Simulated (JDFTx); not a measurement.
**Phonon bands calculation of W**

The run: phonon bands calculation of W (Im-3m, 1 atom in the cell). Method and program: Kohn-Sham DFT of a periodic cell, PBE, PseudoDojo-SR-PBE-0.5-standard, no spin polarisation (JDFTx 1.7.0 (patched build)).

The structure derives from an entry of the Crystallography Open Database.

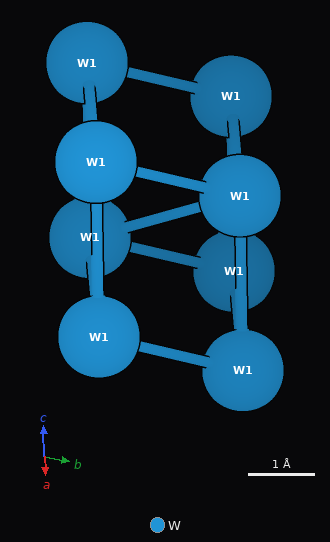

**Figure 1.** The input geometry (ball-and-stick view of the cell of the calculation, seen at an oblique angle; atoms are numbered from 1 in the order of the input).

The input
```
lattice Body-Centered Cubic 5.9803973693
coords-type Lattice
ion W      0.0000000000     0.0000000000     0.0000000000 1

ion-species pseudo/W.upf
elec-cutoff 37
elec-ex-corr gga-PBE
kpoint-folding 10 10 10
elec-smearing Fermi 0.0018374661
elec-n-bands 13
electronic-SCF nIterations 100 energyDiffThreshold 1e-09
electronic-minimize nIterations 30 energyDiffThreshold 1e-7
forces-output-coords Cartesian

dump-name phonon.$VAR
initial-state run.$VAR
dump-only
phonon supercell 2 2 2 dr 0.1 saveHsub no T 298
```

Launch command:
```bash
phonon -c 1 -i phonon.in -o phonon.out
```

Log
```
*************** JDFTx 1.7.0 (patched build) ***************

Input parsed successfully to the following command list (including defaults):
[... the input with its defaults ...]

---------- Setting up symmetries ----------

Found 48 point-group symmetries of the bravais lattice
Found 48 space-group symmetries with basis
Applied RMS atom displacement 0 bohrs to make symmetries exact.

---------- Initializing the Grid ----------
R =
[      -2.9902       2.9902       2.9902  ]
[       2.9902      -2.9902       2.9902  ]
[       2.9902       2.9902      -2.9902  ]
unit cell volume = 106.945
G =
[ -5.19113e-17    1.05063    1.05063  ]
[    1.05063 -5.19113e-17    1.05063  ]
[    1.05063    1.05063 -5.19113e-17  ]
Minimum fftbox size, Smin = [  32  32  32  ]
Chosen fftbox size, S = [  32  32  32  ]

---------- Exchange Correlation functional ----------
Initalized PBE GGA exchange.
Initalized PBE GGA correlation.

---------- Setting up pseudopotentials ----------
Width of ionic core gaussian charges (only for fluid interactions / plotting) set to 0

Reading pseudopotential file 'pseudo/W.upf':
  'W' pseudopotential, 'PBE' functional
  Generated using ONCVPSP code by D. R. Hamann
  14 valence electrons, 4 orbitals, 8 projectors, 1001 radial grid points, with lMax = 3
    5S    l: 0   occupation:  2.0   eigenvalue: -2.905892
    5P    l: 1   occupation:  6.0   eigenvalue: -1.587650
    5D    l: 2   occupation:  4.0   eigenvalue: -0.164649
    6S    l: 0   occupation:  2.0   eigenvalue: -0.209951
  Core radius for overlap checks: 2.00 bohrs.

Initialized 1 species with 1 total atoms.

Folded 1 k-points by 10x10x10 to 1000 k-points.

---------- Setting up k-points, bands, fillings ----------
Reduced to 47 k-points under symmetry.
Computing the number of bands and number of electrons
Reading initial fillings from 'run.fillings'.
nElectrons:  14.000000   nBands: 13   nStates: 47

----- Setting up reduced wavefunction bases (one per k-point) -----
average nbasis = 1149.629 , ideal nbasis = 1149.626

---------- Setting up ewald sum ----------
Optimum gaussian width for ewald sums = 1.867016 bohr.
Real space sum over 2197 unit cells with max indices [  6  6  6  ]
Reciprocal space sum over 2197 terms with max indices [  6  6  6  ]

---------- Allocating electronic variables ----------
Reading eigenvalues from 'run.eigenvals'.
Initializing wave functions:  reading from 'run.wfns'

----- Initializing Supercell corresponding to k-point mesh -----
Lattice vector linear combinations in supercell:
[  10   0   0  ]
[   0  10   0  ]
[   0   0  10  ]
Supercell lattice vectors:
[  -29.902  29.902  29.902  ]
[  29.902  -29.902  29.902  ]
[  29.902  29.902  -29.902  ]

----------- Energy evaluation at fixed state -------------
# Energy components:
   Eewald =      -59.6356489424367737
       EH =        8.0055516962224953
     Eloc =      -40.5541693641814192
      Enl =       12.6018534511445939
      Exc =      -16.5810426601274763
 Exc_core =        6.8282708262199678
       KE =       20.3110093012966608
-------------------------------------
     Etot =      -69.0241756918619558
       TS =        0.0001603738488353
-------------------------------------
        F =      -69.0243360657107843

Fcut=1e-08 reduced nBands from 13 to 9 per unit cell.

------- Configuring supercell and perturbation modes -------

---------- Setting up symmetries ----------

Found 48 point-group symmetries of the bravais lattice
Found 48 space-group symmetries with basis (with translations restricted to unit cells)
Applied RMS atom displacement 0 bohrs to make symmetries exact.

Finding maximally-symmetric orthogonal basis for displacements:
 [ +0.000000 +0.000000 +1.000000 ] |Stabilizer|: 8
 [ +0.000000 +1.000000 +0.000000 ] |Stabilizer|: 8
 [ -1.000000 +0.000000 +0.000000 ] |Stabilizer|: 8

6 signed perturbations of the unit cell reduced to 1 under symmetries:
W 0  [ +0.000000 +0.000000 +1.000000 ] 3.000000

Calculating unitary rotations of unit cell states under symmetries:
	Matrix elements valid for all available states (all degenerate subspaces are complete).
	RMS unitarity error in valid subspaces: 0.000000e+00

########### Perturbed supercell calculation 1 of 1 #############

---------- Setting up symmetries ----------

Found 48 point-group symmetries of the bravais lattice
Found 8 space-group symmetries with basis
Applied RMS atom displacement 1.73319e-18 bohrs to make symmetries exact.

---------- Initializing the Grid ----------
R =
[      -5.9804       5.9804       5.9804  ]
[       5.9804      -5.9804       5.9804  ]
[       5.9804       5.9804      -5.9804  ]
unit cell volume = 855.559
G =
[ -2.59557e-17   0.525315   0.525315  ]
[   0.525315 -2.59557e-17   0.525315  ]
[   0.525315   0.525315 -2.59557e-17  ]
Minimum fftbox size, Smin = [  60  60  60  ]
Chosen fftbox size, S = [  64  64  64  ]

---------- Exchange Correlation functional ----------
Initalized PBE GGA exchange.
Initalized PBE GGA correlation.

---------- Setting up pseudopotentials ----------
Width of ionic core gaussian charges (only for fluid interactions / plotting) set to 0

Reading pseudopotential file 'pseudo/W.upf':
  'W' pseudopotential, 'PBE' functional
  Generated using ONCVPSP code by D. R. Hamann
  14 valence electrons, 4 orbitals, 8 projectors, 1001 radial grid points, with lMax = 3
    5S    l: 0   occupation:  2.0   eigenvalue: -2.905892
    5P    l: 1   occupation:  6.0   eigenvalue: -1.587650
    5D    l: 2   occupation:  4.0   eigenvalue: -0.164649
    6S    l: 0   occupation:  2.0   eigenvalue: -0.209951
  Core radius for overlap checks: 2.00 bohrs.

Initialized 1 species with 8 total atoms.

Folded 1 k-points by 5x5x5 to 125 k-points.

---------- Setting up k-points, bands, fillings ----------
Adding inversion symmetry to k-mesh for non-inversion-symmetric unit cell.
Reduced to 18 k-points under symmetry.
Computing the number of bands and number of electrons
Calculating initial fillings.
nElectrons: 112.000000   nBands: 72   nStates: 18

----- Setting up reduced wavefunction bases (one per k-point) -----
average nbasis = 9197.032 , ideal nbasis = 9197.011

---------- Setting up ewald sum ----------
Optimum gaussian width for ewald sums = 2.640359 bohr.
Real space sum over 729 unit cells with max indices [  4  4  4  ]
Reciprocal space sum over 3375 terms with max indices [  7  7  7  ]

---------- Allocating electronic variables ----------
Skipped wave function initialization.

-------- Electronic minimization -----------
Will mix electronic density at each iteration.
	FillingsUpdate:  mu: +0.831383506  nElectrons: 112.000000
SCF: Cycle:  0   F: -551.894764416041880   dF: +1.659e-02   |Residual|: 3.604e-01   |deigs|: 7.697e-03
	FillingsUpdate:  mu: +0.833097226  nElectrons: 112.000000
SCF: Cycle:  1   F: -552.165107045071636   dF: -2.703e-01   |Residual|: 1.346e-01   |deigs|: 4.679e-03
	FillingsUpdate:  mu: +0.833737640  nElectrons: 112.000000
SCF: Cycle:  2   F: -552.190962302666208   dF: -2.586e-02   |Residual|: 3.640e-02   |deigs|: 1.653e-03
	FillingsUpdate:  mu: +0.833734349  nElectrons: 112.000000
SCF: Cycle:  3   F: -552.193131128498635   dF: -2.169e-03   |Residual|: 1.968e-02   |deigs|: 9.627e-04
	FillingsUpdate:  mu: +0.833715489  nElectrons: 112.000000
SCF: Cycle:  4   F: -552.193657244468341   dF: -5.261e-04   |Residual|: 6.397e-03   |deigs|: 4.249e-04
	FillingsUpdate:  mu: +0.833729878  nElectrons: 112.000000
SCF: Cycle:  5   F: -552.193762358218009   dF: -1.051e-04   |Residual|: 1.601e-03   |deigs|: 1.437e-04
	FillingsUpdate:  mu: +0.833728675  nElectrons: 112.000000
SCF: Cycle:  6   F: -552.193768879668937   dF: -6.521e-06   |Residual|: 1.124e-03   |deigs|: 8.443e-05
	FillingsUpdate:  mu: +0.833720670  nElectrons: 112.000000
SCF: Cycle:  7   F: -552.193772312206875   dF: -3.433e-06   |Residual|: 2.261e-04   |deigs|: 5.048e-05
	FillingsUpdate:  mu: +0.833719689  nElectrons: 112.000000
SCF: Cycle:  8   F: -552.193772689032812   dF: -3.768e-07   |Residual|: 1.494e-04   |deigs|: 3.613e-05
	FillingsUpdate:  mu: +0.833720572  nElectrons: 112.000000
SCF: Cycle:  9   F: -552.193772796920825   dF: -1.079e-07   |Residual|: 4.434e-05   |deigs|: 3.303e-05
	FillingsUpdate:  mu: +0.833720643  nElectrons: 112.000000
SCF: Cycle: 10   F: -552.193772863929439   dF: -6.701e-08   |Residual|: 2.223e-05   |deigs|: 4.244e-05
	FillingsUpdate:  mu: +0.833720622  nElectrons: 112.000000
SCF: Cycle: 11   F: -552.193772896561768   dF: -3.263e-08   |Residual|: 9.653e-06   |deigs|: 4.982e-05
	FillingsUpdate:  mu: +0.833720700  nElectrons: 112.000000
SCF: Cycle: 12   F: -552.193772913291241   dF: -1.673e-08   |Residual|: 5.714e-06   |deigs|: 4.141e-05
	FillingsUpdate:  mu: +0.833720690  nElectrons: 112.000000
SCF: Cycle: 13   F: -552.193772920800825   dF: -7.510e-09   |Residual|: 4.325e-06   |deigs|: 5.196e-05
	FillingsUpdate:  mu: +0.833720685  nElectrons: 112.000000
SCF: Cycle: 14   F: -552.193772924353993   dF: -3.553e-09   |Residual|: 2.138e-06   |deigs|: 5.413e-05
	FillingsUpdate:  mu: +0.833720667  nElectrons: 112.000000
SCF: Cycle: 15   F: -552.193772926113184   dF: -1.759e-09   |Residual|: 1.033e-06   |deigs|: 6.878e-05
	FillingsUpdate:  mu: +0.833720671  nElectrons: 112.000000
SCF: Cycle: 16   F: -552.193772927067812   dF: -9.546e-10   |Residual|: 5.236e-07   |deigs|: 6.563e-05
	FillingsUpdate:  mu: +0.833720673  nElectrons: 112.000000
SCF: Cycle: 17   F: -552.193772927562918   dF: -4.951e-10   |Residual|: 6.536e-07   |deigs|: 4.674e-05
SCF: Converged (|Delta E|<1.000000e-09 for 2 iters).

Setting wave functions to eigenvectors of Hamiltonian
Energy change: 0.00011445 / unit cell
RMS force: 0.00441455

Applied translational invariance (net force) relative correction: 6.71878e-05

Refining force matrix in reciprocal space:
	Corrected hermiticity relative error: 6.68516e-17
	Corrected translational invariance relative error: 3.15794e-17

Finalizing force matrix in real space:
	Corrected gamma-point derivative relative error: 1.02406e-17
	Hermiticity relative error: 1.17318e-17
	Translational invariance relative error: 4.21802e-17

Phonon free energy components (per unit cell) at T = 298 K:
	ZPE:          0.001076
	Evib:         0.002974
	TSvib:        0.003782
	Avib:        -0.000808

Done!
```

Key numbers

- outcome: converged
- space group (tolerance 0.01 Å): Im-3m (229)
- hardware: 1 thread of Intel Xeon (Sapphire Rapids), 16 GiB of memory available, shared host
- wall time: 7.4 min
- peak memory: 0.53 GiB

Remarks

Points of doubt noted for this run: small supercell. Spin–orbit coupling is left out, which matters for W.
